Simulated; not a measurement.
## Run report: Cu₆Sn₅, single-point calculation (part 1 of 2)

- system: Cu₆Sn₅ (C2/c, 22 atoms in the cell)
- method: DFT r2SCAN, scalar-relativistic, plane waves, PAW, no spin polarisation

The structure derives from an entry of the Crystallography Open Database. Figures and captions count atoms from 1; the log counts them from 0 in places.

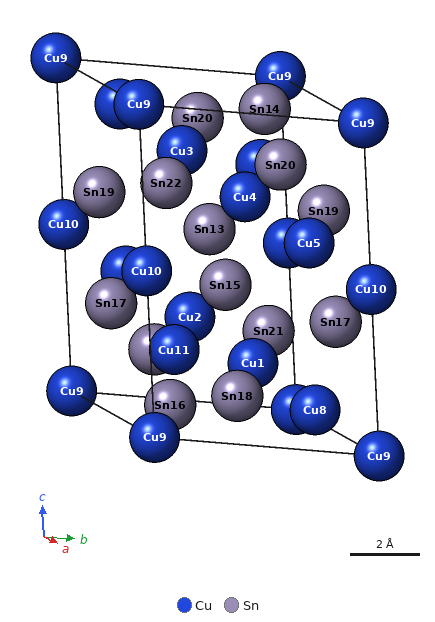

The structure (spheres-only view of the cell of the calculation, seen slightly off an axis; atoms are numbered from 1 in the order of the input). An atom can appear more than once, as a periodic image.

**Key numbers**

```json
{"quantity": "outcome", "value": "converged"}
{"quantity": "space group (tolerance 0.01 Å)", "value": "C2/c (15)"}
{"quantity": "electrons treated", "value": "368"}
{"quantity": "free energy", "value": "−139959.4420 eV"}
{"quantity": "Fermi energy", "value": "13.863 eV"}
{"quantity": "gap on the k-point mesh", "value": "none (metallic)"}
{"quantity": "pressure", "value": "2.07 GPa"}
{"quantity": "largest force (length of the vector)", "value": "2.091 eV/Å"}
{"quantity": "hardware", "value": "4 threads of Intel Xeon @ 2.50GHz (Skylake/Cascade Lake), 189 GiB of memory available, shared host"}
{"quantity": "wall time", "value": "89 s (CPU time 5.6 min)"}
{"quantity": "peak memory", "value": "3.4 GiB"}
```

**The input**
```yaml
crystal:
  lattice:
    - [5.518, -3.644, 0.0]
    - [5.518, 3.644, 0.0]
    - [-1.5072309518, 0.0, 9.7248925885]
  atoms:
    - { symbol: Cu, position: [0.6, 0.6, 0.2] }
    - { symbol: Cu, position: [0.4, 0.4, 0.3] }
    - { symbol: Cu, position: [0.4, 0.4, 0.8] }
    - { symbol: Cu, position: [0.6, 0.6, 0.7] }
    - { symbol: Cu, position: [0.7931, 0.8069, 0.6] }
    - { symbol: Cu, position: [0.1931, 0.2069, 0.9] }
    - { symbol: Cu, position: [0.2069, 0.1931, 0.4] }
    - { symbol: Cu, position: [0.8069, 0.7931, 0.1] }
    - { symbol: Cu, position: [0.0, 0.0, 0.0] }
    - { symbol: Cu, position: [0.0, 0.0, 0.5] }
    - { symbol: Cu, position: [0.8333, 0.1667, 0.25] }
    - { symbol: Cu, position: [0.1667, 0.8333, 0.75] }
    - { symbol: Sn, position: [0.2333, 0.5667, 0.55] }
    - { symbol: Sn, position: [0.4333, 0.7667, 0.95] }
    - { symbol: Sn, position: [0.7667, 0.4333, 0.45] }
    - { symbol: Sn, position: [0.5667, 0.2333, 0.05] }
    - { symbol: Sn, position: [0.6333, 0.9667, 0.35] }
    - { symbol: Sn, position: [0.0333, 0.3667, 0.15] }
    - { symbol: Sn, position: [0.3667, 0.0333, 0.65] }
    - { symbol: Sn, position: [0.9667, 0.6333, 0.85] }
    - { symbol: Sn, position: [0.1667, 0.8333, 0.25] }
    - { symbol: Sn, position: [0.8333, 0.1667, 0.75] }
basis:
  ecutwfc: 500
kpoints:
  mp_grid: { grid: [4, 4, 2] }
hamiltonian:
  xc: r2scan
scf:
  occupations: { method: gaussian, width: 0.1 }
output:
  forces: true
  stress: true
  eigenvalues: true
```

Command:
```bash
dft run input.yaml --threads 4 --pin off --max-ram 10240MiB --backend cpu --events-out ev --progress --plain --runs-dir out
```

**The program's output**
```
Engine: dft, x86_64-unknown-linux-gnu
Pseudopotentials: kind: paw
Pseudopotential: Cu, paw, valence charge 19, recommended cutoff 500 eV (meta_gga), Cu.paw
Pseudopotential: Sn, paw, valence charge 14, recommended cutoff 500 eV (meta_gga), Sn.paw
Functional definition: r2SCAN
  parameter k0 = 0.174
  parameter k1 = 0.065
  parameter a1 = 4.9479
  exchange = r2scan_x(k0 = k0, k1 = k1, a1 = a1)
  correlation = r2scan_c
Crystal: 22 atoms, lattice volume = 391.088 Å³
Basis set: ecut = 500 eV, 9925 PW (Γ), exchange–correlation on 200×200×288 points (64 copies of the dense FFT grid, shifted against one another)
Bands: 221, of which v1, the nominal top of the filled ones, is band 184 counted from 1 (183 counted from 0)
Symmetry: 4 space group operations
Space group: C2/c (ITA 15), of the structure as read, at distance tolerance 7.3e-5 Å
k-points: 14 of 32
Non-local potential: Cu, projectors of the file, l = 0: 3, l = 1: 2, l = 2: 3, l = 3: 1
Non-local potential: Sn, projectors of the file, l = 0: 2, l = 1: 2, l = 2: 2, l = 3: 2
PAW form: soft (Blöchl's): semilocal exchange-correlation on the pseudo side does not see the compensation charge
PAW frozen core: Cu, regenerated for the run's functional (the file was generated under x = pbe(κ = 0.804, μ = 0.2195149727645171), c = pbe(β = 0.06672455060314922))
PAW frozen core: Sn, regenerated for the run's functional (the file was generated under x = pbe(κ = 0.804, μ = 0.2195149727645171), c = pbe(β = 0.06672455060314922))
PAW one-centre angular grid: Cu, 590 points (default); XC on 160 Gauss nodes
PAW one-centre angular grid: Sn, 590 points (default); XC on 249 of its mesh's 2787 points in the sphere
Initial density: superposition of atomic densities (neutral atoms: chi_scale 0, normalization atom), corrected by the library's trained network
Initial wavefunctions: pseudopotential atomic-orbital guess
Functional: x = r2scan, c = r2scan; τ floored in thin density (d = 2e-4 eV/Å³)
SCF iter   1: F=—  HF=-139959.657549 eV  |F-HF|=—  |Δ(HF+E_count)|=         —  Δρ=2.86e-2  dr2=1.98e0  dr2_τ=2.52e-2  ethr=1.77e-3  ⟨swp⟩=5.0  Hψ=11037  notcnv=0  defer=143
preconditioner: auto → LDOS  [metal: Δε(μ)=0.090 eV  Ē_g=15.566 eV  σ=0.100 eV  W_gap=0.44  n_scr=122 (ndim 8)  ℏωp=31.0 eV  f_vac=0.018  D(μ)=3.37/eV (n_scr^D=14)  β→1.0]
SCF iter   2: F=—  HF=-139962.358967 eV  |F-HF|=—  |Δ(HF+E_count)|=    2.70e0  Δρ=8.05e-2  dr2=1.60e1  dr2_τ=6.84e-2  ethr=5.39e-4  ⟨swp⟩=3.0  Hψ=6354  notcnv=0  defer=408  recentre
SCF iter   3: F=—  HF=-139959.496955 eV  |F-HF|=—  |Δ(HF+E_count)|=    2.86e0  Δρ=1.12e-2  dr2=3.29e-1  dr2_τ=2.64e-3  ethr=5.39e-4  ⟨swp⟩=2.1  Hψ=6233  notcnv=0  defer=407
SCF iter   4: F=—  HF=-139959.448230 eV  |F-HF|=—  |Δ(HF+E_count)|=   4.87e-2  Δρ=3.79e-3  dr2=3.73e-2  dr2_τ=1.91e-4  ethr=8.95e-5  ⟨swp⟩=2.0  Hψ=4335  notcnv=0  defer=407
SCF iter   5: F=—  HF=-139959.441940 eV  |F-HF|=—  |Δ(HF+E_count)|=   6.29e-3  Δρ=5.13e-4  dr2=6.68e-4  dr2_τ=1.26e-5  ethr=1.01e-5  ⟨swp⟩=2.0  Hψ=3740  notcnv=0  defer=407
SCF iter   6: F=—  HF=-139959.442020 eV  |F-HF|=—  |Δ(HF+E_count)|=   7.98e-5  Δρ=3.35e-4  dr2=2.94e-4  dr2_τ=2.72e-6  ethr=1.82e-7  ⟨swp⟩=2.0  Hψ=5236  notcnv=0  defer=407
SCF iter   7: F=—  HF=-139959.442006 eV  |F-HF|=—  |Δ(HF+E_count)|=   1.34e-5  Δρ=1.00e-4  dr2=2.23e-5  dr2_τ=8.16e-7  ethr=7.99e-8  ⟨swp⟩=2.0  Hψ=3715  notcnv=0  defer=407
SCF iter   8: F=—  HF=-139959.441988 eV  |F-HF|=—  |Δ(HF+E_count)|=   1.87e-5  Δρ=4.27e-5  dr2=4.64e-6  dr2_τ=4.57e-8  ethr=6.06e-9  ⟨swp⟩=2.0  Hψ=3892  notcnv=0  defer=407
SCF iter   9: F=—  HF=-139959.441989 eV  |F-HF|=—  |Δ(HF+E_count)|=   1.14e-6  Δρ=1.02e-5  dr2=3.01e-7  dr2_τ=9.67e-9  ethr=1.26e-9  ⟨swp⟩=2.0  Hψ=3891  notcnv=0  defer=407
SCF iter  10: F=-139959.441989 eV  HF=-139959.441989 eV  |F-HF|=8.06e-9  |Δ(HF+E_count)|=   8.98e-8  Δρ=5.02e-6  dr2=7.54e-8  dr2_τ=1.60e-9  ethr=2.72e-11  ⟨swp⟩=11.1  Hψ=15836  notcnv=0
SCF 1 converged in 10 iterations: F = -139959.441989 eV  dr2 = 7.54e-8
  greatest PAW one-centre occupation: 1.000 electrons in one spin orbital (limit 2), on the Cu atom at site 2 (counted from 0), in its partial waves of l = 0
```

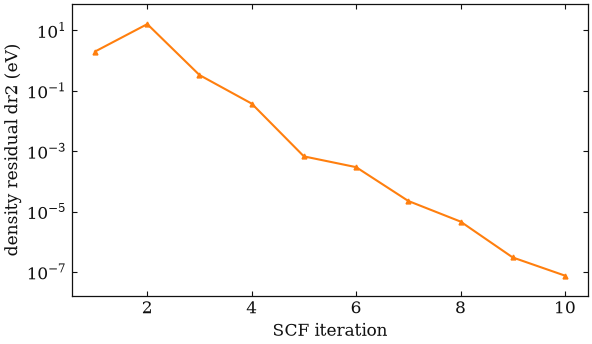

Convergence of the self-consistent field: density residual dr2 against the SCF iteration. The residual comes down, with one marked jump up, by a factor of about 8, at step 2.

```
SCF converged after 10 iterations
Free energy (F): -139959.441989 eV
Harris-Foulkes:  -139959.441989 eV  (|F-HF|=8.06e-9)
Internal energy: -139959.425163 eV  (E = F + TS)
E sigma→0 (E₀):  -139959.433576 eV
Entropy (-TS):   -0.016825 eV (-0.765 meV/atom)
Fermi energy:    13.862583 eV
--- Per-component energies (eV) ---
  E_band       = -5935.382025
  E_kinetic    = 5474.639034
  E_local      = -68772.400984  (includes V_loc(G=0)·N_el)
  E_nonlocal   = 4434.255251
  E_hartree    = 32440.350280
  E_xc         = -4751.917987
  E_vxc        = -2544.194013  (∫ρ·V_xc dr)
  E_paw        = -61760.347384  (= ΣΔE_a)
  E_vpaw       = -9583.708658  (= ΣTr[D̂ρ^β])
  E_aug_tail   = 0.001707  (compensation charges beyond the density's cutoff)
  E_vtau       = 175.287796  (kinetic-family band-sum trace: ∫τ·v_τ [+ j·A + Jᵃ·Aᵃ] dr)
  E_ewald      = -47027.744984
  E_core_change = 3.739903  (= ΣΔE_core)
  E_smearing   = -0.016825  (= −TS)
  E_closure    = -0.000000  (closes the sum)
  Σ components = -139959.441989   (vs F -139959.441989, Δ=0.00e0)
--- Forces (eV/Å), atoms counted from 1 ---
  atom   1  Cu     0.05645228     0.16521217    -0.05017025
  atom   2  Cu    -0.05645228     0.16521217     0.05017025
  atom   3  Cu    -0.05645228    -0.16521217     0.05017025
  atom   4  Cu     0.05645228    -0.16521217    -0.05017025
  atom   5  Cu    -0.09499761    -0.15551532    -0.09868508
  atom   6  Cu     0.09499761    -0.15551532     0.09868508
  atom   7  Cu     0.09499761     0.15551532     0.09868508
  atom   8  Cu    -0.09499761     0.15551532    -0.09868508
  atom   9  Cu    -0.00000000     0.00000000     0.00000000
  atom  10  Cu     0.00000000     0.00000000     0.00000000
  atom  11  Cu     0.00000000     0.03649732     0.00000000
  atom  12  Cu    -0.00000000    -0.03649732    -0.00000000
  atom  13  Sn    -0.77028042    -0.93744642    -1.68603493
  atom  14  Sn     0.77028042    -0.93744642     1.68603493
  atom  15  Sn     0.77028042     0.93744642     1.68603493
  atom  16  Sn    -0.77028042     0.93744642    -1.68603493
  atom  17  Sn    -1.18516666    -0.09476128     0.36409615
  atom  18  Sn     1.18516666    -0.09476128    -0.36409615
  atom  19  Sn     1.18516666     0.09476128    -0.36409615
  atom  20  Sn    -1.18516666     0.09476128     0.36409615
  atom  21  Sn    -0.00000000    -2.09052354     0.00000000
  atom  22  Sn     0.00000000     2.09052354    -0.00000000
  max |Σ_I F_I| component: 2.78e-16 eV/Å
--- Stress (GPa, compression-positive) ---
        1.685545      -0.000000       0.482941
       -0.000000       3.921829      -0.000000
        0.482941      -0.000000       0.588365
  P = ⅓ Tr σ = 2.0652 GPa (20.652 kbar)
--- Band table (eV; the first three rows and the last of 14) ---
  k-point 0: bands = ["-104.1034", "-104.1034", "-103.3076", "-103.3076", "-103.2351", "-103.2351", "-103.2350", "-103.2350", "-103.2179", "-103.2179", "-103.2155", "-103.2155", "-59.9446", "-59.9446", "-59.9297", "-59.9297", "-59.9263", "-59.9262", "-59.1682", "-59.1681", "-59.1378", "-59.1377", "-59.0983", "-59.0982", "-59.0788", "-59.0788", "-59.0787", "-59.0786", "-59.0606", "-59.0597", "-59.0582", "-59.0581", "-59.0574", "-59.0569", "-59.0569", "-59.0566", "-59.0540", "-59.0539", "-59.0504", "-59.0496",
      "-59.0412", "-59.0388", "-59.0378", "-59.0336", "-59.0175", "-59.0154", "-58.9968", "-58.9962", "-8.5662", "-8.5590", "-8.5534", "-8.5492", "-8.5469", "-8.5428", "-8.5398", "-8.5388", "-8.5371", "-8.5370", "-8.5322", "-8.5287", "-8.5212", "-8.5152", "-8.5150", "-8.5101", "-8.5076", "-8.5052", "-8.4973", "-8.4959", "-8.4912", "-8.4848", "-8.4831", "-8.4822", "-8.4809", "-8.4773", "-8.4768", "-8.4703", "-8.4686", "-8.4669", "-8.4225", "-8.4215",
      "-8.4179", "-8.4041", "-8.4041", "-8.3935", "-8.3924", "-8.3880", "-8.3849", "-8.3738", "-8.3709", "-8.3693", "-8.3681", "-8.3638", "-8.3622", "-8.3619", "-8.3599", "-8.3579", "-8.3571", "-8.3515", "1.9213", "3.2893", "3.8621", "5.3343", "5.5875", "5.5934", "5.7858", "6.1040", "6.2443", "6.9922", "7.3628", "7.8612", "8.0711", "8.1360", "8.2154", "8.3039", "8.3746", "8.5366", "8.7243", "8.7616", "8.8627", "9.0205",
      "9.0587", "9.0989", "9.1010", "9.1792", "9.3621", "9.4120", "9.4303", "9.4809", "9.4848", "9.5992", "9.6014", "9.6512", "9.7275", "9.7669", "9.7737", "9.7783", "9.8221", "9.8675", "9.9251", "9.9955", "10.0053", "10.0074", "10.1159", "10.1424", "10.1503", "10.2220", "10.2606", "10.2786", "10.2884", "10.3606", "10.3968", "10.4044", "10.4132", "10.4264", "10.4350", "10.4379", "10.4923", "10.5297", "10.5332", "10.5749",
      "10.5787", "10.6291", "10.6324", "10.6650", "10.7613", "10.8021", "10.8456", "10.8783", "10.8987", "10.9104", "10.9170", "10.9699", "11.0318", "11.0921", "11.3189", "11.5039", "11.5689", "11.7183", "12.1671", "12.2759", "12.3167", "13.0162", "13.2662", "13.9401", "14.0918", "14.7348", "14.8420", "14.8679", "14.8814", "15.6628", "15.6887", "16.9285", "17.1561", "17.4433", "17.4716", "17.4767", "17.4993", "18.0959", "18.3803", "18.4850",
      "18.6457", "19.0276", "19.0291", "19.2982", "19.5997", "19.7332", "19.8258", "19.8340", "20.0904", "20.3672", "20.5824", "20.6691", "20.9876", "21.2561", "21.2790", "21.3073", "21.3546", "21.3756", "21.6118", "21.6422", "22.1058"]
```
